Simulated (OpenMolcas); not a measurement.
Multiconfigurational calculation, with input and output: Mn⁴⁺

Mn⁴⁺, among 4 point charges of −1.3 e at 1.75 Å, square (D4h), whose field is part of the energies. Computed at this level: state-averaged SS-CASPT2, IPEA shift 0.25, imaginary shift 0.1 hartree, closed shells 3s 3p correlated, active space 3 electrons in the shell 3d, basis ANO-RCC-VDZP, DKH2 scalar Hamiltonian, spin-orbit coupling by RASSI with atomic mean-field integrals (OpenMolcas).

**Log (extracts)**
```
--- CASPT2 ---
Orbital specifications:
      -----------------------

      Symmetry species                           1   2
                                                ag  au
      Frozen orbitals                            2   3
      Inactive orbitals                          1   3
      Active orbitals                            5   0
      Secondary orbitals                         7  13
      Deleted orbitals                           0   0
      Number of basis functions                 15  19
Type of calculation                        SS-CASPT2
      Fock operator                              state-specific
      IPEA shift                                 0.25
      Real shift                                 0.00
      Imaginary shift                            0.10
      The input orbitals will be transformed to quasi-canonical
Reference energy:       -1159.8586118990
      E2 (Non-variational):      -0.2303471614
      Shift correction:          -0.0000555025
      E2 (Variational):          -0.2304026639
      Total energy:           -1160.0890145629
      Residual norm:              0.0000003307
      Reference weight:           0.96700
      Contributions to the CASPT2 correlation energy
      Active & Virtual Only:         -0.0121793834
      One Inactive Excited:          -0.1006258974
      Two Inactive Excited:          -0.1175418806
Reference energy:       -1159.8586118990
      E2 (Non-variational):      -0.2303471645
      Shift correction:          -0.0000555025
      E2 (Variational):          -0.2304026669
      Total energy:           -1160.0890145660
      Residual norm:              0.0000003307
      Reference weight:           0.96700
      Contributions to the CASPT2 correlation energy
      Active & Virtual Only:         -0.0121793843
      One Inactive Excited:          -0.1006258996
      Two Inactive Excited:          -0.1175418806
::    CASPT2 Root  1     Total energy:  -1160.08901456
::    CASPT2 Root  2     Total energy:  -1160.08901457
::    CASPT2 Root  3     Total energy:  -1160.08410526
::    CASPT2 Root  4     Total energy:  -1160.08158028
::    CASPT2 Root  5     Total energy:  -1160.06974379
::    CASPT2 Root  6     Total energy:  -1160.07009953
::    CASPT2 Root  7     Total energy:  -1160.07009952
::    CASPT2 Root  8     Total energy:  -1160.01476380
::    CASPT2 Root  9     Total energy:  -1159.97772923
::    CASPT2 Root 10     Total energy:  -1159.97772922
--- CASPT2 ---
Orbital specifications:
      -----------------------

      Symmetry species                           1   2
                                                ag  au
      Frozen orbitals                            2   3
      Inactive orbitals                          1   3
      Active orbitals                            5   0
      Secondary orbitals                         7  13
      Deleted orbitals                           0   0
      Number of basis functions                 15  19
Type of calculation                        SS-CASPT2
      Fock operator                              state-specific
      IPEA shift                                 0.25
      Real shift                                 0.00
      Imaginary shift                            0.10
      The input orbitals will be transformed to quasi-canonical
Reference energy:       -1159.7668187272
      E2 (Non-variational):      -0.2394710933
      Shift correction:          -0.0000649035
      E2 (Variational):          -0.2395359968
      Total energy:           -1160.0063547240
      Residual norm:              0.0000003148
      Reference weight:           0.96464
      Contributions to the CASPT2 correlation energy
      Active & Virtual Only:         -0.0144357559
      One Inactive Excited:          -0.1051162054
      Two Inactive Excited:          -0.1199191319
Reference energy:       -1159.7658765243
      E2 (Non-variational):      -0.2398494795
      Shift correction:          -0.0000644269
      E2 (Variational):          -0.2399139064
      Total energy:           -1160.0057904308
      Residual norm:              0.0000003972
      Reference weight:           0.96456
      Contributions to the CASPT2 correlation energy
      Active & Virtual Only:         -0.0146937736
      One Inactive Excited:          -0.1046769165
      Two Inactive Excited:          -0.1204787894
::    CASPT2 Root  1     Total energy:  -1160.00635472
::    CASPT2 Root  2     Total energy:  -1160.00579043
::    CASPT2 Root  3     Total energy:  -1160.00579043
::    CASPT2 Root  4     Total energy:  -1159.99857591
::    CASPT2 Root  5     Total energy:  -1159.99924278
::    CASPT2 Root  6     Total energy:  -1159.99520514
::    CASPT2 Root  7     Total energy:  -1159.99520514
::    CASPT2 Root  8     Total energy:  -1159.99076782
::    CASPT2 Root  9     Total energy:  -1159.98842338
::    CASPT2 Root 10     Total energy:  -1159.98501369
::    CASPT2 Root 11     Total energy:  -1159.98501369
::    CASPT2 Root 12     Total energy:  -1159.98750363
::    CASPT2 Root 13     Total energy:  -1159.98592964
::    CASPT2 Root 14     Total energy:  -1159.98059082
::    CASPT2 Root 15     Total energy:  -1159.98479965
::    CASPT2 Root 16     Total energy:  -1159.98479965
::    CASPT2 Root 17     Total energy:  -1159.97404624
::    CASPT2 Root 18     Total energy:  -1159.96907509
::    CASPT2 Root 19     Total energy:  -1159.95818254
::    CASPT2 Root 20     Total energy:  -1159.95818254
::    CASPT2 Root 21     Total energy:  -1159.96042444
::    CASPT2 Root 22     Total energy:  -1159.94776776
::    CASPT2 Root 23     Total energy:  -1159.95086743
::    CASPT2 Root 24     Total energy:  -1159.95086743
::    CASPT2 Root 25     Total energy:  -1159.93524095
::    CASPT2 Root 26     Total energy:  -1159.92993189
::    CASPT2 Root 27     Total energy:  -1159.92214702
::    CASPT2 Root 28     Total energy:  -1159.92214702
::    CASPT2 Root 29     Total energy:  -1159.88661060
::    CASPT2 Root 30     Total energy:  -1159.88208057
```

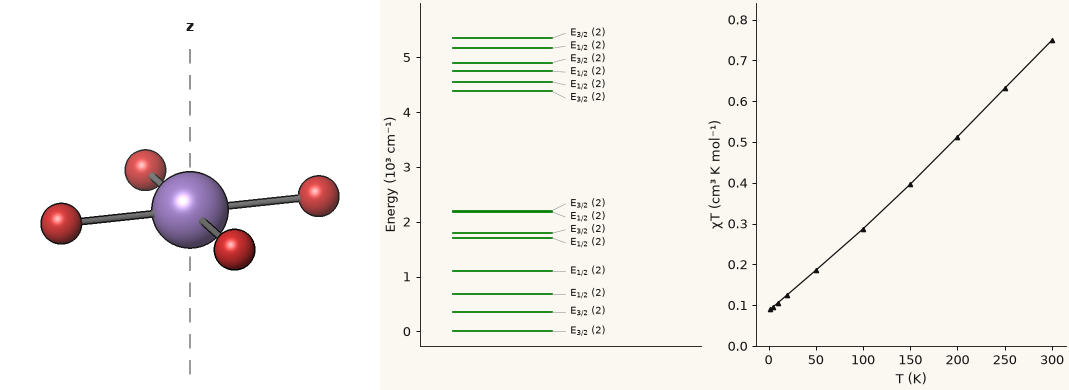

*Mn⁴⁺ (3d³) among 4 point charges of −1.3 e at 1.75 Å, arranged as: square (D4h), with its levels and susceptibility. Labels give the representation in O, Td, D4 or D3 as the site allows (double group for half-integer spin) where it could be assigned and, in brackets, the degeneracy; spin-free states, where drawn, share the zero of the spin-orbit levels. Powder susceptibility by Van Vleck's formula.*

The ground level is E₃/₂, a Kramers doublet, 100 % from states of spin multiplicity 4. Its principal g values are 0.85, 1.01 and 1.01. The next level lies at 360 cm⁻¹ (E₃/₂). χT is 0.0900 cm³ K mol⁻¹ at 2 K and 0.750 at 300 K, an effective moment of 2.45 μB.

**The input**
```
&GATEWAY
Coord
1

Mn 0.0 0.0 0.0
Basis=ANO-RCC-VDZP
Group=XYZ
NoMove
AngMom=0.0 0.0 0.0
AMFI
XField
2 Angstrom 0
1.750000 0.000000 0.000000 -1.300000
0.000000 1.750000 0.000000 -1.300000
&SEWARD
&RASSCF
FileOrb=start.orb
Symmetry=1
Spin=4
nActEl=3 0 0
Inactive=3 6
Ras2=5 0
CIRoot=10 10 1
SDav=10
CIMx=300
Iter=120 100
PrWF=0.3
OrbListing=Nothing
MaxOrb=0
>>> COPY $Project.JobIph JOB001
&RASSCF
FileOrb=start.orb
Symmetry=1
Spin=2
nActEl=3 0 0
Inactive=3 6
Ras2=5 0
CIRoot=40 40 1
SDav=40
CIMx=300
Iter=120 100
PrWF=0.3
OrbListing=Nothing
MaxOrb=0
>>> COPY $Project.JobIph JOB002
&RASSI
NrOfJobIphs=2 10 40
1 2 3 4 5 6 7 8 9 10
1 2 3 4 5 6 7 8 9 10 11 12 13 14 15 16 17 18 19 20 21 22 23 24 25 26 27
28 29 30 31 32 33 34 35 36 37 38 39 40
IphNames
JOB001
JOB002
EJob
SpinOrbit
DIPRint=1.0
SOCoupling=1000.0
Subsets=2
Property=9
'ANGMOM' 1 'ANGMOM' 2 'ANGMOM' 3 'MLTPL  1' 1 'MLTPL  1' 2 'MLTPL  1' 3
'AMFI' 1 'AMFI' 2 'AMFI' 3
SOProperty=3
'ANGMOM' 1 'ANGMOM' 2 'ANGMOM' 3
>>> COPY JOB001 $Project.JobIph
&CASPT2
Multistate=10 1 2 3 4 5 6 7 8 9 10
NoMult
Frozen=2 3
IPEA=0.25
Imaginary=0.1
MaxIter=60
WThr=0.0 0.3 0.05
PrWF=0.5
NoMix
>>> COPY JOB002 $Project.JobIph
&CASPT2
Multistate=40 1 2 3 4 5 6 7 8 9 10 11 12 13 14 15 16 17 18 19 20 21 22
23 24 25 26 27 28 29 30 31 32 33 34 35 36 37 38 39 40
NoMult
Frozen=2 3
IPEA=0.25
Imaginary=0.1
MaxIter=60
WThr=0.0 0.3 0.05
PrWF=0.5
NoMix
```

The file start.orb holds starting orbitals from an earlier step. A driver script formed the levels outside the program, from RASSI's spin-orbit matrix and the CASPT2 energies (for multi-state variants, the effective Hamiltonian), averaged over the components of each term or state. The log and the time are those of the CASPT2 step.

Launched with:
```bash
OMP_NUM_THREADS=1 MOLCAS_MEM=1689 MOLCAS_PROJECT=a pymolcas a.inp > a.log  # once for each step of the input, in one work folder
```

**Results in brief**

- outcome: converged
- energy of the lowest spin-free term: −1160.08901 hartree
- energy of the lowest spin-orbit level: −1160.09191 hartree
- CASPT2 correlation energy: −0.2304 hartree
- largest spread among components of a term: 0.0 cm⁻¹
- lowest reference weight: 0.960
- hardware: 1 thread of Intel Xeon (Sapphire Rapids), 10 GiB of memory available, shared host
- wall time: 2.7 s

**Notes**

Limits: point charges lack covalency, field too small at true ligand charges.
